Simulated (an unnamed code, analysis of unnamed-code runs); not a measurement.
## Formation energy and levels of the vacancy V_O (site 2) in Li3VO4 (Pmn2_1)

Aim: at which Fermi levels does V_O (site 2) in Li3VO4 (Pmn2_1) change its charge? The model is a cell of 256 host atoms with 1 O taken out.

Method: place-levels on LDA runs: charge-transition levels and formation energies with image-charge correction and potential alignment at the atomic sites, in the unnamed code.

## (1) The starting structure

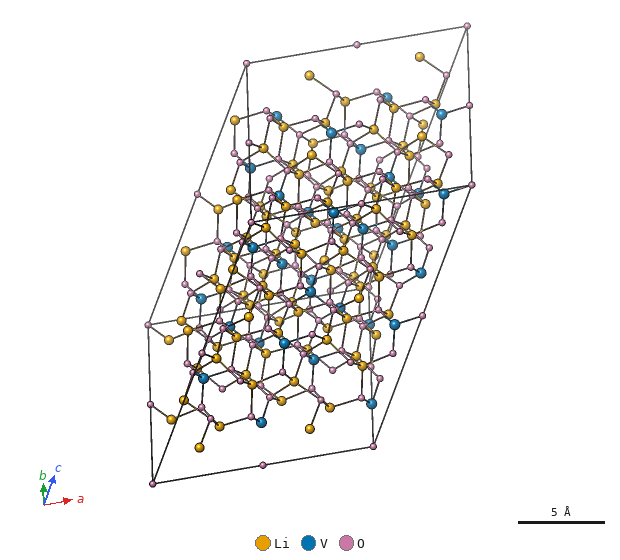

The cell as given, from a free direction (lithium orange, vanadium blue, oxygen pink). Bonds to atoms that aren't drawn are left out. Some periodic images of atoms are drawn too.

The cell holds 255 atoms: 96 Li, 32 V and 127 O. Its edges and angles: a = 14.362 Å, b = 15.682 Å, c = 16.332 Å, α = 53.3°, β = 61.0°, γ = 65.7°. It derives from Li3VO4 (space group Pmn2_1). Nearest the centre at fractional (0.311, 0.494, 0.756): V110 at 1.70 Å, Li36 at 1.92 Å, Li38 at 1.92 Å, Li105 at 1.94 Å, O62 at 2.76 Å, O119 at 2.81 Å, O120 at 2.81 Å, Li41 at 2.89 Å.

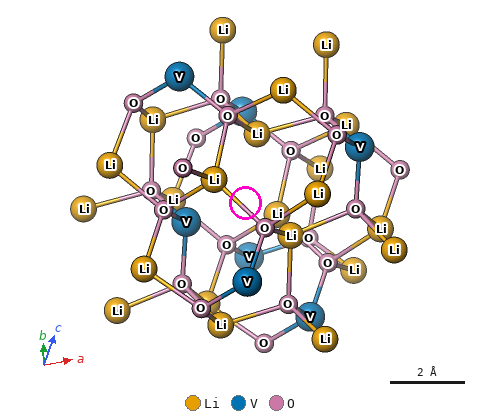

The atoms within 5 Å of the centre. A ring marks the centre wherever it is empty.

Known beforehand: the electronic dielectric constant, (3.32, 3.19, 3.41), and the static one, (6.21, 5.90, 7.18), computed on the host (DFPT, PBEsol, on the LDA cell), and a cell off the functional's own equilibrium shifts the ionic part.

The cell's shortest repeat is 14.4 Å.

## (2) Charge states

A transition level is the Fermi level at which two charge states cost the same, so each charge needs its own total energy, at its own relaxed structure.

Random displacements of about 0.08 Å break the site symmetry at the start, so that the relaxation can reach a distorted minimum if there is one. Forces are taken at the zone centre alone. The cell holds 1 electron fewer than the neutral one, with a uniform background that keeps it neutral on the whole. The electron count is odd, so at least one spin is unpaired; this run locks the moment at 1 μB.

The sampling was tested on the host first: at the k-points planned (1x1x1 Gamma-centred) its energy lies 0.000 eV an atom from the dense-mesh value, under the bound of 0.02 eV set for this test; that bounds the host's error, not the defect's.

One of the inputs; charge, spin and start change from state to state.

Contents of qp1_M1.relax_smeared/input.yaml:

```yaml
crystal:
  lattice:
    - [0.0, 5.32810379, 4.8145771]
    - [6.18849757, 0.0, 4.8145771]
    - [6.18849757, 5.32810379, 0.0]
  atoms:
    - { symbol: Li, position: [0.21530853, 0.79555643, 0.45186853] }
    - { symbol: Li, position: [0.71530853, 0.29555643, 0.95186853] }
    - { symbol: Li, position: [0.29555643, 0.21530853, 0.03726652] }
    - { symbol: Li, position: [0.79555643, 0.71530853, 0.53726652] }
    - { symbol: Li, position: [0.04813147, 0.46273348, 0.28469147] }
    - { symbol: Li, position: [0.54813147, 0.96273348, 0.78469147] }
    - { symbol: Li, position: [0.46273348, 0.54813147, 0.20444357] }
    - { symbol: Li, position: [0.96273348, 0.04813147, 0.70444357] }
    - { symbol: Li, position: [0.34032429, 0.670966, 0.829034] }
    - { symbol: Li, position: [0.84032429, 0.170966, 0.329034] }
    - { symbol: Li, position: [0.170966, 0.34032429, 0.65967571] }
    - { symbol: Li, position: [0.670966, 0.84032429, 0.15967571] }
    - { symbol: V, position: [0.08521509, 0.91628243, 0.08371757] }
    - { symbol: V, position: [0.58521509, 0.41628243, 0.58371757] }
    - { symbol: V, position: [0.41628243, 0.08521509, 0.41478491] }
    - { symbol: V, position: [0.91628243, 0.58521509, 0.91478491] }
    - { symbol: O, position: [0.10247484, 0.0087914, 0.21827506] }
    - { symbol: O, position: [0.60247484, 0.5087914, 0.71827506] }
    - { symbol: O, position: [0.40996991, 0.23874972, 0.76125028] }
    - { symbol: O, position: [0.90996991, 0.73874972, 0.26125028] }
    - { symbol: O, position: [0.32954129, 0.78172494, 0.9912086] }
    - { symbol: O, position: [0.82954129, 0.28172494, 0.4912086] }
    - { symbol: O, position: [0.0087914, 0.60247484, 0.67045871] }
    - { symbol: O, position: [0.5087914, 0.10247484, 0.17045871] }
    - { symbol: O, position: [0.28172494, 0.32954129, 0.39752516] }
    - { symbol: O, position: [0.78172494, 0.82954129, 0.89752516] }
    - { symbol: O, position: [0.12265741, 0.48736876, 0.01263124] }
    - { symbol: O, position: [0.62265741, 0.98736876, 0.51263124] }
    - { symbol: O, position: [0.48736876, 0.62265741, 0.37734259] }
    - { symbol: O, position: [0.98736876, 0.12265741, 0.87734259] }
    - { symbol: O, position: [0.23874972, 0.90996991, 0.59003009] }
    - { symbol: O, position: [0.73874972, 0.40996991, 0.09003009] }
  supercell: [2, 2, 2]
  defects: [{ vacancy: 59 }]
total_charge: 1
basis:
  ecutwfc: 420
  xc_grid: 2
hamiltonian:
  xc: lda
kpoints:
  mp_grid: { grid: [1, 1, 1] }
magnetization:
  spin_polarized: true
  initial_magnetization: 1
  spin_locking: { lock_magnetization: hard }
scf:
  occupations: { method: fermi_dirac, width: 0.01 }
  max_iter: 100
output:
  forces: true
  charged_corrections: { epsilon: [3.32, 3.19, 3.41], static_epsilon: [6.21, 5.9, 7.18] }
relax:
  f_tol: 0.01
  max_steps: 80
  random_displacement: { amplitude: 0.08, seed: 7 }
checkpoint:
  write: "../qp1_M1.relax_smeared.run"
  compress: false
  write_wavefunctions: true
  write_every: 100000
```

Started as:

```sh
> dft run input.yaml --threads 12 --pin off --max-ram 56524MiB --backend cuda --events-out ev --progress --plain --runs-dir out
```

The run of this state that the levels use, under LDA:

Contents of qp1_M1.point/input.yaml:

```yaml
crystal:
  checkpoint: "../qp1_M1.relax_smeared.run"
  host: checkpoint
total_charge: 1
basis:
  ecutwfc: 420
  xc_grid: 2
hamiltonian:
  xc: lda
kpoints:
  mp_grid: { grid: [1, 1, 1] }
magnetization:
  spin_polarized: true
  initial_magnetization: 1
  spin_locking: { lock_magnetization: hard }
scf:
  occupations: { method: fermi_dirac, width: 0.01 }
  max_iter: 100
output:
  forces: true
  eigenvalues: true
  charged_corrections:
    epsilon: [3.32, 3.19, 3.41]
    static_epsilon: [6.21, 5.9, 7.18]
    defect_position: [0.311329, 0.493684, 0.756316]
  eigenstates: { localisation: true }
  populations: true
  efg: {}
  band_densities: [{ bands: [v1, v1] }, { bands: [c1, c1] }]
  write_density: true
  write_potential: true
  volumetric_format: npy
  elf: true
checkpoint:
  write: "../qp1_M1.point.run"
  compress: false
  write_wavefunctions: false
  write_every: 100000
```

Relaxations under LDA at the zone centre alone; times on 1 × NVIDIA GB200 with 12 threads of Arm Neoverse V2, shared host:

```csv
charge,moment (μB),occupations,outcome,steps,largest displacement against the far atoms (Å),time
+1,1,fermi-dirac,converged,4,0.60,20 s
0,0,fermi-dirac,converged,3,0.19,16 s
```

Single points under LDA at the zone centre alone; times on 1 × NVIDIA GB200 with 12 threads of Arm Neoverse V2, shared host:

```csv
charge,moment (μB),occupations,outcome,time
+1,1,fermi-dirac,converged,20 s
0,0,fermi-dirac,converged,5.9 s
```

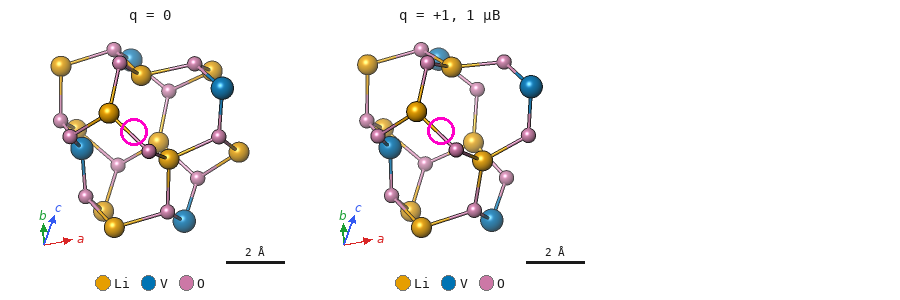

The structures near the centre after relaxation with LDA, by charge. A ring marks the centre wherever it is empty.

Distances (Å) from the ideal centre to the nearest atoms after relaxation with LDA:

```csv
charge,moment (μB),1.,2.,3.,4.,5.,6.
0,0,V 1.89,Li 1.99,Li 1.99,Li 2.10,O 2.76,O 2.80
+1,1,V 1.86,Li 2.26,Li 2.26,Li 2.54,O 2.71,O 2.83
```

## (3) Levels against the band edges, LDA

A charged cell interacts with its images and the background, and its potential has another zero than the host's. place-levels removes the first by a point-charge model, screened by the static dielectric constant since the ions have relaxed around the charge, and the second by comparing potentials at atoms far from the defect.

The host is a run of the defect-free crystal in the same cutoffs, grids and k-points, so that basis and sampling errors cancel in part in the differences. Its band edges come from a run of the primitive cell that searches the zone for them. The host is run in a cell of 32 atoms on a matching mesh. Chemical potentials are energies per atom of O (O2 molecule), run with the same functional and cutoff.

Contents of levels.point.yaml:

```yaml
host:
  run: host.point.run
  levels_from: { run: edges.point.run }
states: [qp1_M1.point.run, q0.point.run]
geometry_from:
  qp1_M1.point.run: qp1_M1.relax_smeared.run
  q0.point.run: q0.relax_smeared.run
  host.point.run: host.relax.run
chemical_potentials:
  O:
    energy: -552.351713
    dataset: "<sha256 of the dataset>"
epsilon: [3.32, 3.19, 3.41]
static_epsilon: [6.21, 5.9, 7.18]
vertical:
  - { from: qp1_M1.point.run, to: qp1_M1.point_neutral.run }
```

Started as:

```sh
> dft place-levels levels.point.yaml -- --threads 12 --pin off --max-ram 56524MiB --backend cuda --max-vram 157GiB
```

Numbers of over 12 decimals in the logs are rounded to 6 here.

The log of the run:

```text
[... repeated set-up lines and file paths are left out, and long positions are rounded to six places ...]
(+1/0) 2.685 eV above the valence edge, 1.418 eV under the conduction edge
formation energy of charge +1: +3.352 eV with the Fermi level at the valence edge
formation energy of charge 0: +6.038 eV with the Fermi level at the valence edge
vertical +1 to 0: no energy, since no alignment is typed
  the change from vertical[0].from (qp1_M1.point.run) to vertical[0].to (qp1_M1.point_neutral.run): by its potential at epsilon [3.32, 3.19, 3.41] it stands at 0.256 0.531 0.720, with an rms radius of about 2.5 Å (1.5 1.4 1.4 Å across the planes of the cell's [...]
  edges by lda of host.levels_from (edges.point.run), its mesh sampled to repeats of 26.64 Å (the valence edge +0.000 eV and the conduction edge -0.000 eV from those of the host's own run), gap 4.103 eV; the host is sampled to repeats of 14.36 Å
  the defect's cells are sampled to repeats of 14.36 Å, like sampling
  charge +1: -181711.3028 eV with its correction of +0.190 eV, at epsilon [6.21, 5.9, 7.18], aligned at sites: -0.0476 eV, mean over 107 atomic sites at or beyond 7.18 Å from the defect at [0.3113, 0.4937, 0.7563], with +0.000676 for the charge's moments and [...]
  charge 0: +0.002 eV for its dipole among its images, +0.000 omitted
  of states[0] (qp1_M1.point.run): its only k-point is the zone centre, where a defect's energies can be off by tenths of an eV or more: see "From the zone centre to a mesh" in the quickstart; [...]
  of states[1] (q0.point.run): its only k-point is the zone centre, where a defect's energies can be off by tenths of an eV or more: see "From the zone centre to a mesh" in the quickstart
  of vertical[0].from (qp1_M1.point.run): its only k-point is the zone centre, where a defect's energies can be off by tenths of an eV or more: see "From the zone centre to a mesh" in the quickstart; [...]
  of vertical[0].to (qp1_M1.point_neutral.run): its only k-point is the zone centre, where a defect's energies can be off by tenths of an eV or more: see "From the zone centre to a mesh" in the quickstart; [...]
```

Wall time 0.46 s (12 threads of Arm Neoverse V2, shared host).

Levels between the charges placed, in eV above the valence top:

```csv
,gap (eV),(+1/0)
LDA,4.10,2.69
```

Corrections by state:

```csv
charge,moment (μB),image terms and alignment (eV),band filling (eV),ε used,"over the lowest of its charge, as the program ranks them, band filling apart (eV)"
+1,1.0,0.190,-,"(6.21, 5.90, 7.18) along x, y and z",0.000
0,0.0,0.002,-,-,0.000
```

The charged structures listed were also run neutral, and place-levels reads from each pair, by the potential or the spins, how wide the charge is by which they differ; that can be the carrier of either run.

```csv
charge,rms radius (Å),spread where it is widest against the cell (Å),wide from (Å),reading
+1,2.5,1.50,2.14,narrow
```

The neutral runs of these pairs need not share the spin of the lowest neutral state, and very wide values only mean spread over the cell.

From the program's caveats on the states, each cut to its opening words:

- charge +1 (1 μB), 0: its only k-point is the zone centre, where a defect's energies can be off by tenths of an eV or more
- charge +1 (1 μB): its displacements don't fall off away from the defect: farther atoms stand 0.016 Å off the host's places
- charge +1 (1 μB): it set out from the moments of a save, which an earlier run chose
- charge +1 (1 μB): flagged: stability check not made

Chemical potentials of the elements' reference phases, run alike. Formation energy by charge state (elemental references; gap 4.10 eV):

```csv
charge,at valence top (eV),at conduction bottom (eV),correction included (eV)
+1,3.35,7.46,0.19
0,6.04,6.04,0.00
```

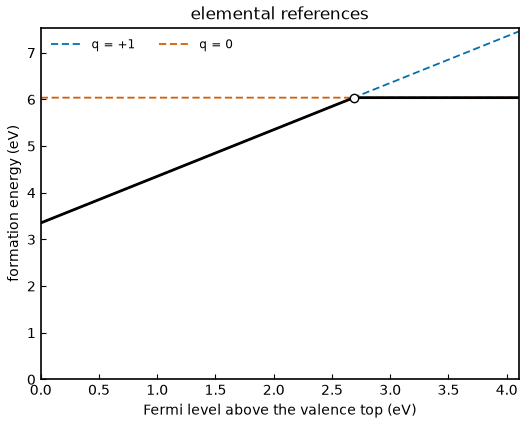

Formation energy against Fermi level; the thick line follows the lowest charge state and circles mark the transition levels.

The charge transition levels (eV, zero at the valence-band top of the host):

```csv
,conduction bottom,valence top
V_O2,4.10,0.00
```

```csv
,level,energy (eV)
V_O2,(+1/0),2.69
```

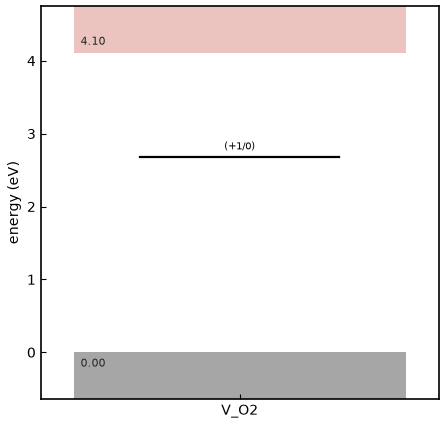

Charge transition levels. Shaded: valence and conduction bands.

## (4) Outcome

```yaml
gap_of_the_host: 4.10 eV (LDA)
level_plus_1_over_0: 2.69 eV above the valence top
lowest_of_the_charges_placed_just_above_the_valence_top_0p02_ev: +1
lowest_of_the_charges_placed_just_below_the_conduction_bottom_0p02_ev: 0
lowest_formation_energy_at_mid_gap_of_the_charges_run_elemental_references: 5.40 eV
```

**Reading.** Of the charges placed (0 and +1), the lowest changes at 2.69 eV (+1/0) above the valence top, in a gap of 4.10 eV. Charges above +1 and below 0 were not placed, so these runs say nothing of levels that involve them. States placed: +1 at 1 μB; 0 at 0 μB. Other spin states or structures, where not listed, weren't placed. Limits: LDA makes the gap too small and tends to spread out bound carriers; where a gas molecule sets a chemical potential or the host's formation energy, its binding is uncorrected.

[Logs are printed without paths, hosts, clocks, repeated set-up lines and the standing remarks that a program may print on its own settings, such as how far it seeks lower states.]

[Hosts, paths, dates, database ids (printed as entryN), source tags and the programs' standing remarks are cut or masked in the printed files.]

[Where a table of states has a column of steps, it counts the stored structures, which are thinned; the runs took as many ionic steps or more.]

[A defect's name tells the site on which it was built; relaxed atoms can leave that site.]

[For some hosts the program warned that the k-mesh of the response run may be too coarse for force constants and the static dielectric constant; such warnings are not shown here.]
